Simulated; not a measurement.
**C2H5NSi: geometry relaxation (part 1 of 2)**

System: C2H5NSi.
Method: RKS PBE-D4/def2-SVP.

Figures and captions count atoms from 1; the log counts them from 0 in places.

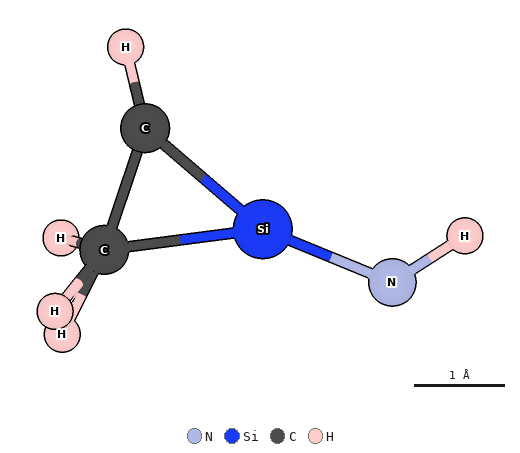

The starting structure (ball-and-stick view, seen at a tilt).

Input file:
```yaml
crystal:
  periodic: [false, false, false]
  atoms:
    - {symbol: N, position_ang: [-1.076026, 1.073678, -1.899109]}
    - {symbol: Si, position_ang: [-0.348425, 0.393543, -0.659222]}
    - {symbol: C, position_ang: [0.887239, 0.068063, 0.632381]}
    - {symbol: C, position_ang: [-0.390406, -0.910343, 0.583242]}
    - {symbol: H, position_ang: [-0.653080, 1.876073, -2.349067]}
    - {symbol: H, position_ang: [-0.781493, -1.877350, 0.394700]}
    - {symbol: H, position_ang: [0.956446, 0.692526, 1.519433]}
    - {symbol: H, position_ang: [-0.166626, -1.942486, 0.326550]}
    - {symbol: H, position_ang: [-1.047756, -0.847839, 1.446531]}
basis:
  gaussian: {orbitals: def2-SVP}
hamiltonian: {xc: pbe, dispersion: d4}
relax: {f_tol: 0.03, max_steps: 250}
```

Run on 2 threads of Arm Neoverse V2, 23 GiB of memory available, shared host.

Launched with:
```bash
dft run in.yaml --threads 2 --pin off --events-out ev --progress --plain --max-ram 4352MiB
```

Log:
```
Functional definition: PBE
  name "PBE"
  cite "Perdew, Burke & Ernzerhof, Phys. Rev. Lett. 77, 3865 (1996) doi:10.1103/PhysRevLett.77.3865"
  parent pbe
  parameter kappa = 0.804
  parameter beta = 0.06672455060314922
  exchange = pbe_x(kappa = kappa, mu = beta*pi^2/3)
  correlation = pbe_c(beta = beta)
974 factors; their error is unknown
mean field evaluation 1: about -11480.8789 eV, gradient 8.9e1 eV
mean field evaluation 2: about -11367.9256 eV, gradient 1.7e2 eV
mean field evaluation 4: about -11497.8545 eV, gradient 2.7e1 eV
mean field evaluation 8: about -11499.8170 eV, gradient 4.7e-1 eV
mean field evaluation 16: about -11499.7525 eV, gradient 2.3e-3 eV
mean field -11499.75247791 eV, -422.6081087509 hartree, gradient 6.1e-5 eV, S^2 0.000000; 0 other end points of the search recorded, 0 dependent functions left out
the calculation of the forces begins
reference -11499.75250896 eV, -422.6081098920 hartree; 19, 19 occupied and 66, 66 virtual orbitals, 974 factors
relax step   1: F+E_penalty+E_count = -11499.93470458 eV  Δ(F+E_penalty+E_count) = +0.000e0 eV  max|allowed force component| = 1.284e1 eV/Å  Δτ_max = 0.0000 Å  (28 SCF iters, accepted)
these checks for a lower state are left out or cut short: starts, cluster_reference, orbital_swaps, neighbouring_geometries, increment
974 factors; their error is unknown
mean field -11501.99908792 eV, -422.6906701462 hartree, gradient 1.4e-5 eV, S^2 0.000000; 0 other end points of the search recorded, 0 dependent functions left out
[... from here on the field's lines of each further geometry are left out, up to the last ...]
relax step   2: F+E_penalty+E_count = -11502.17968790 eV  Δ(F+E_penalty+E_count) = -2.245e0 eV  max|allowed force component| = 3.533e0 eV/Å  Δτ_max = 0.1959 Å  (38 SCF iters, accepted)
relax step   3: F+E_penalty+E_count = -11502.82483216 eV  Δ(F+E_penalty+E_count) = -6.451e-1 eV  max|allowed force component| = 1.649e0 eV/Å  Δτ_max = 0.2000 Å  (37 SCF iters, accepted)
relax step   4: F+E_penalty+E_count = -11503.32676174 eV  Δ(F+E_penalty+E_count) = -5.019e-1 eV  max|allowed force component| = 2.131e0 eV/Å  Δτ_max = 0.1951 Å  (39 SCF iters, accepted)
relax step   5: F+E_penalty+E_count = -11503.78633318 eV  Δ(F+E_penalty+E_count) = -4.596e-1 eV  max|allowed force component| = 3.575e0 eV/Å  Δτ_max = 0.2000 Å  (37 SCF iters, accepted)
relax step   6: F+E_penalty+E_count = -11504.50216203 eV  Δ(F+E_penalty+E_count) = -7.158e-1 eV  max|allowed force component| = 4.550e0 eV/Å  Δτ_max = 0.1950 Å  (37 SCF iters, accepted)
relax step   7: F+E_penalty+E_count = -11505.17447013 eV  Δ(F+E_penalty+E_count) = -6.723e-1 eV  max|allowed force component| = 2.095e0 eV/Å  Δτ_max = 0.1951 Å  (38 SCF iters, accepted)
relax step   8: F+E_penalty+E_count = -11505.77618652 eV  Δ(F+E_penalty+E_count) = -6.017e-1 eV  max|allowed force component| = 1.094e0 eV/Å  Δτ_max = 0.1982 Å  (37 SCF iters, accepted)
relax step   9: F+E_penalty+E_count = -11506.11009637 eV  Δ(F+E_penalty+E_count) = -3.339e-1 eV  max|allowed force component| = 1.664e0 eV/Å  Δτ_max = 0.1916 Å  (36 SCF iters, accepted)
relax step  10: F+E_penalty+E_count = -11506.35985173 eV  Δ(F+E_penalty+E_count) = -2.498e-1 eV  max|allowed force component| = 1.044e0 eV/Å  Δτ_max = 0.1997 Å  (38 SCF iters, accepted)
relax step  11: F+E_penalty+E_count = -11506.53527578 eV  Δ(F+E_penalty+E_count) = -1.754e-1 eV  max|allowed force component| = 5.852e-1 eV/Å  Δτ_max = 0.1999 Å  (38 SCF iters, accepted)
relax step  12: F+E_penalty+E_count = -11506.57444797 eV  Δ(F+E_penalty+E_count) = -3.917e-2 eV  max|allowed force component| = 6.086e-1 eV/Å  Δτ_max = 0.2000 Å  (38 SCF iters, accepted)
relax step  13: F+E_penalty+E_count = -11506.62025924 eV  Δ(F+E_penalty+E_count) = -4.581e-2 eV  max|allowed force component| = 2.346e-1 eV/Å  Δτ_max = 0.0790 Å  (30 SCF iters, accepted)
relax step  14: F+E_penalty+E_count = -11506.59842294 eV  Δ(F+E_penalty+E_count) = +2.184e-2 eV  max|allowed force component| = 3.857e-1 eV/Å  Δτ_max = 0.1758 Å  (38 SCF iters, rejected (line search))
relax step  15: F+E_penalty+E_count = -11506.64137875 eV  Δ(F+E_penalty+E_count) = -2.112e-2 eV  max|allowed force component| = 2.642e-1 eV/Å  Δτ_max = 0.0856 Å  (30 SCF iters, accepted)
relax step  16: F+E_penalty+E_count = -11506.64782093 eV  Δ(F+E_penalty+E_count) = -6.442e-3 eV  max|allowed force component| = 2.598e-1 eV/Å  Δτ_max = 0.0978 Å  (31 SCF iters, accepted)
relax step  17: F+E_penalty+E_count = -11506.64952551 eV  Δ(F+E_penalty+E_count) = -1.705e-3 eV  max|allowed force component| = 1.561e-1 eV/Å  Δτ_max = 0.0153 Å  (33 SCF iters, accepted)
relax step  18: F+E_penalty+E_count = -11506.64948621 eV  Δ(F+E_penalty+E_count) = +3.931e-5 eV  max|allowed force component| = 1.026e-1 eV/Å  Δτ_max = 0.0298 Å  (32 SCF iters, rejected (line search))
relax step  19: F+E_penalty+E_count = -11506.65021099 eV  Δ(F+E_penalty+E_count) = -6.855e-4 eV  max|allowed force component| = 6.513e-2 eV/Å  Δτ_max = 0.0149 Å  (33 SCF iters, accepted)
relax step  20: F+E_penalty+E_count = -11506.64987294 eV  Δ(F+E_penalty+E_count) = +3.380e-4 eV  max|allowed force component| = 1.156e-1 eV/Å  Δτ_max = 0.0110 Å  (32 SCF iters, rejected (line search))
the calculation of the forces begins
reference -11506.48398325 eV, -422.8554870096 hartree; 19, 19 occupied and 66, 66 virtual orbitals, 974 factors
relax step  21: F+E_penalty+E_count = -11506.65048682 eV  Δ(F+E_penalty+E_count) = -2.758e-4 eV  max|allowed force component| = 2.085e-2 eV/Å  Δτ_max = 0.0053 Å  (34 SCF iters, accepted)
974 factors; their error is unknown
mean field evaluation 192: about -11506.4839 eV, gradient 1.1e-5 eV
```

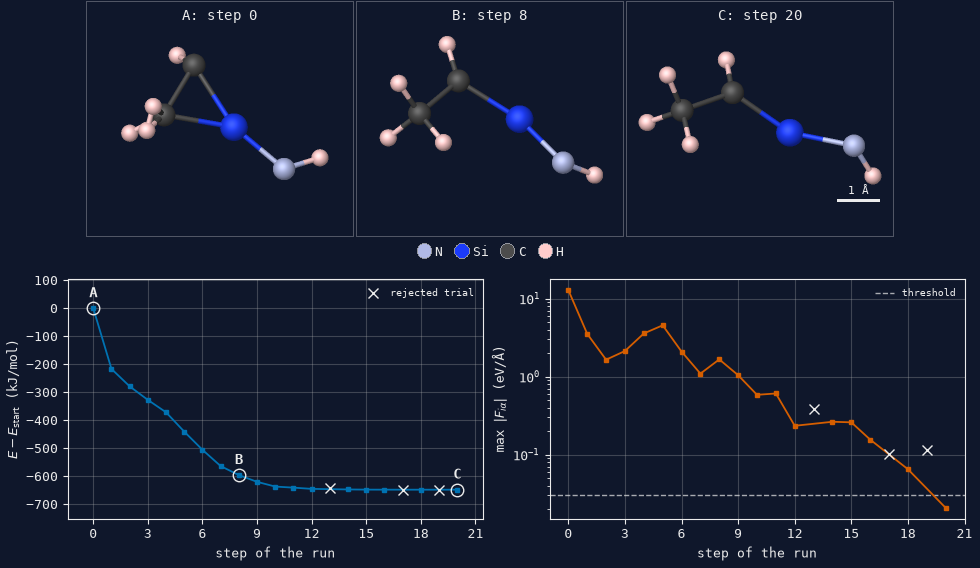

Frames of the relaxation (ball-and-stick view, seen at a tilt) above the curves, on which the letters mark them (the first geometry is step 0 here and step 1 in the log).

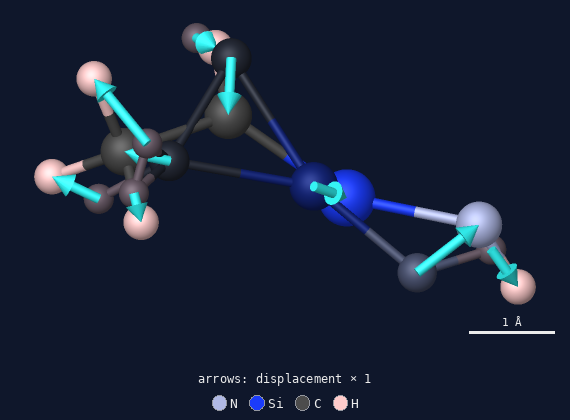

Start (faint) and end (solid) with the displacements as teal arrows, at true length (ball-and-stick view, seen at a tilt). The two geometries are laid on each other by the best rigid fit. The energy falls by 648.0 kJ/mol in 20 geometry steps. The largest force component goes from 13 to 0.021 eV/Å. The line search rejected the trial steps at points 13, 17, 19 (counted from 0) and went back. H8 moves most after the best rigid fit: 1.01 Å. By element the largest moves are H 1.01 Å, N 0.93 Å, C 0.70 Å, Si 0.59 Å. Distances before and after: H6–H8 0.622 → 1.785 Å, Si2–C4 1.802 → 2.908 Å, C3–C4 1.610 → 1.506 Å, Si2–C3 1.817 → 1.745 Å. Bonds break: H6–H8 (0.62 → 1.78 Å), Si2–C4 (1.80 → 2.91 Å). Among the angles that change: H6–C4–H8 33.7° → 106.9°, Si2–C3–C4 63.1° → 126.7°, C3–C4–H6 148.5° → 113.0°. (Atoms are counted from 1 in the order of the input.)

```
mean field -11506.48394959 eV, -422.8554857723 hartree, gradient 1.9e-5 eV, S^2 0.000000; 1 other end points of the search recorded, 0 dependent functions left out
the calculation of the forces begins
reference -11506.48398325 eV, -422.8554870096 hartree; 19, 19 occupied and 66, 66 virtual orbitals, 974 factors
Total energy: -11506.65052049 eV, -422.8616071401 hartree
Atom 0 at    -0.287521     1.427298    -2.382375 Å, force    -0.016410     0.018886    -0.012321 eV/Å
Atom 1 at    -0.375005     0.948408    -0.831640 Å, force     0.010900    -0.020848     0.019650 eV/Å
Atom 2 at     0.244312    -0.111943     0.407706 Å, force    -0.006781     0.019662    -0.015127 eV/Å
Atom 3 at    -0.439687    -1.326188     0.979197 Å, force     0.001143    -0.006680     0.002494 eV/Å
Atom 4 at    -0.910131     2.195151    -2.675634 Å, force     0.014392    -0.014485     0.005415 eV/Å
Atom 5 at    -1.169865    -1.781173     0.281163 Å, force    -0.002451     0.001977    -0.000951 eV/Å
Atom 6 at     0.948099     0.414796     1.083343 Å, force    -0.002028    -0.002016     0.001763 eV/Å
Atom 7 at     0.332196    -2.100707     1.190289 Å, force     0.001879     0.001814    -0.001660 eV/Å
Atom 8 at    -0.962525    -1.139776     1.943390 Å, force    -0.000645     0.001691     0.000738 eV/Å
Dipole moment:    -0.221582     0.049432     0.338657 e Å
```

Trajectory as extended XYZ (Å, eV, eV/Å), 21 frames, from step=1 to step=21:
```
9
Properties=species:S:1:pos:R:3:forces:R:3 step=1 energy=-11499.93470
N    -1.0760    1.0737   -1.8991   -1.3873  -0.4842  -0.8530
Si   -0.3484    0.3935   -0.6592    2.8286   1.1626   0.9140
C     0.8872    0.0681    0.6324   -1.5411  -0.3705  -2.4691
C    -0.3904   -0.9103    0.5832   -0.2502   7.7367   2.2337
H    -0.6531    1.8761   -2.3491    0.2679   0.4915  -0.1261
H    -0.7815   -1.8774    0.3947  -12.4762  -3.0362   0.0636
H     0.9564    0.6925    1.5194    0.3923  -0.3679   0.8858
H    -0.1666   -1.9425    0.3266   12.8379  -4.8446  -1.3442
H    -1.0478   -0.8478    1.4465   -0.6720  -0.2874   0.6951
9
Properties=species:S:1:pos:R:3:forces:R:3 step=2 energy=-11502.17969
N    -1.0910    1.0874   -1.9531   -0.8272  -0.3583  -0.5253
Si   -0.3348    0.4619   -0.6836    1.7931   0.7971   0.4608
C     0.8590    0.0788    0.5799   -1.3870   0.1594  -0.2337
C    -0.4399   -0.8556    0.5910   -0.4905   2.8389   0.9301
H    -0.6954    1.9179   -2.3985    0.1340   0.1823   0.0199
H    -0.7973   -1.9289    0.3845   -3.1870  -1.7484  -1.3553
H     1.0234    0.5487    1.5828    0.4582  -0.5109  -0.4946
H    -0.0096   -1.9651    0.4416    3.5329  -1.1783   0.8761
H    -1.1346   -0.8193    1.4509   -0.0264  -0.1818   0.3220
9
Properties=species:S:1:pos:R:3:forces:R:3 step=3 energy=-11502.82483
N    -1.0356    1.0172   -2.0479   -0.3866   1.0886  -0.7529
Si   -0.2704    0.4573   -0.7428    1.1800   0.6845   0.3632
C     0.8341    0.0699    0.5579   -1.3681   0.0159   0.2022
C    -0.4815   -0.8251    0.5978    0.1767   0.7383   0.6679
H    -0.8105    2.0269   -2.2995   -0.1167  -1.2933   0.2894
H    -0.7646   -1.9513    0.3069   -1.2083  -0.6985  -1.6488
H     1.0951    0.4755    1.5649    0.3901  -0.3277  -0.5908
H     0.0354   -1.9746    0.6362    1.2263  -0.0912   1.2610
H    -1.2222   -0.7698    1.4218    0.1066  -0.1166   0.2088
9
Properties=species:S:1:pos:R:3:forces:R:3 step=4 energy=-11503.32676
N    -1.0495    1.0097   -2.0742   -0.0804   0.8954  -0.3397
Si   -0.2559    0.5116   -0.7444    0.5846   0.8331  -0.2839
C     0.7823    0.0760    0.5522   -0.8448   0.1814   0.7988
C    -0.5192   -0.8048    0.6161    0.8645  -2.1314   0.7545
H    -0.8279    2.0264   -2.3035   -0.1650  -1.2121   0.2272
H    -0.7179   -1.9556    0.1288    0.2358   1.0037  -0.3578
H     1.1838    0.4229    1.5452    0.0471  -0.3603  -0.9368
H     0.0462   -1.9788    0.8309   -0.6621   0.7812   0.2383
H    -1.2622   -0.7815    1.4442    0.0203   0.0091  -0.1006
9
Properties=species:S:1:pos:R:3:forces:R:3 step=5 energy=-11503.78633
N    -1.0820    0.9578   -2.0578    0.0502   0.7084  -0.3022
Si   -0.2310    0.5769   -0.7232    0.6289   0.5993   0.0675
C     0.7593    0.1124    0.5918   -0.7603  -0.0454   0.3775
C    -0.4751   -0.8082    0.6794    0.4196  -3.5751   0.0729
H    -0.8574    1.9545   -2.3388   -0.2313  -0.9219   0.1723
H    -0.6776   -1.8313   -0.0225    0.0011   1.8233  -0.0495
H     1.2559    0.3514    1.5547    0.1124   0.0584  -0.6360
H    -0.0069   -1.9885    0.8835   -0.3731   1.2094   0.4767
H    -1.3054   -0.7993    1.4284    0.1525   0.1435  -0.1791
```

Time and hardware: the run behind this (9 atoms in its input) took 24 s of wall time on 2 threads of Arm Neoverse V2. The machine was shared with other jobs. The program was a development build.
